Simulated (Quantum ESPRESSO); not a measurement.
# The K absorption edge of P

P (space group Imma, No. 74), with a = 3.383 Å, b = 5.030 Å and c = 3.718 Å. Nearest to the absorbing atom are six P at 2.24 to 2.82 Å. The P K edge was computed with LDA in Quantum ESPRESSO's XSpectra, from dipole transitions into the empty bands. One of the 12 atoms of the repeated cell carries a core hole, and the excited electron sits in the lowest empty state. The lines are broadened by a Lorentzian of 0.4 eV half width that widens to 1.75 eV at 25 eV.

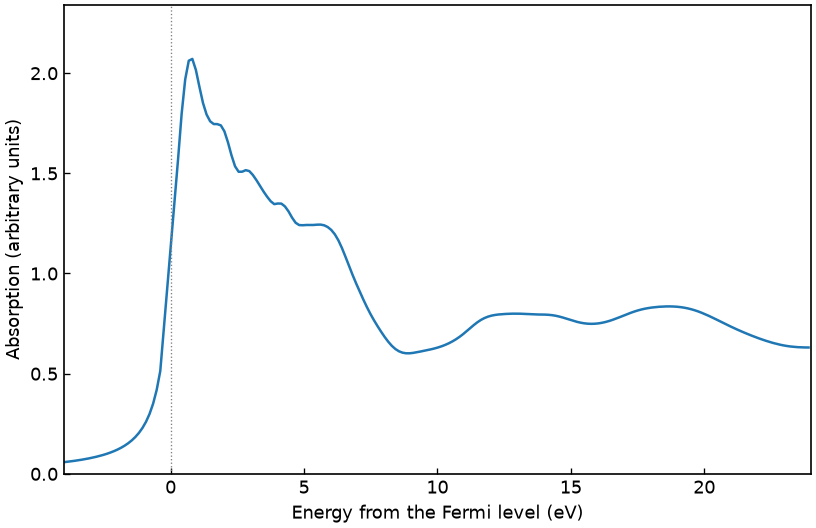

The curve maps the empty p states around the P atom, as the electron comes from a 1s level. The curve peaks 0.8 eV above the Fermi level, with others at 12.9 eV and 18.7 eV (39 % and 40 % of its height). Half of the greatest height is reached at −0.1 eV. The cell is small for a core hole: its images are 6.1 Å away. Whether P takes this structure at room conditions isn't tested here.

The underlying crystal structure is not the ambient form of P, or its cell was measured under non-ambient conditions.

Run times and hardware (LDA, P, cutoff 40 Ry), all on 4 MPI ranks of Intel Xeon Platinum 8488C (Sapphire Rapids), shared host:

| program | run | atoms | k-mesh | core hole | wall time |
| --- | --- | --- | --- | --- | --- |
| Quantum ESPRESSO's pw.x | SCF | 2 | 11×11×11 | – | 5.5 s |
| Quantum ESPRESSO's pw.x | SCF | 12 | 5×5×5 | XCH | 34 s |
| Quantum ESPRESSO's xspectra.x | absorption spectrum | 12 | 5×6×6 | XCH | 3.3 min |

Each time is that of one step. Some steps read the files of earlier runs, which need not all be listed here.

[This study's Quantum ESPRESSO runs used version 7.5.]
